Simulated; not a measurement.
# Magnetic order in a calculation of GdPd₃B

GdPd₃B, cubic, space group Pm3̄m (No. 221). Collinear spins, LDA+U. Arrows show the moments; their direction in space is only a way to draw them. Other atoms are drawn small. Thin lines mark a cell that repeats in the calculation.

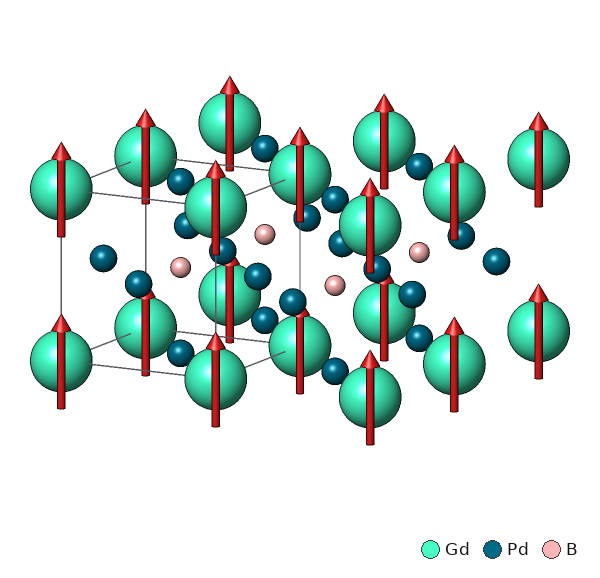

The Gd atoms carry 7.03 μB each, as the program attributes them to the atoms. The cell that ran holds one such atom, so the moments of all Gd atoms are parallel by construction. One run doesn't tell whether another order has a lower energy.

Cost of the run (SCF, LDA+U, spin-polarised, GdBPd3, 5 atoms, k-mesh 10×10×10, cutoff 420 eV): 16 s of wall time on 4 threads of Arm Neoverse V1, shared host.
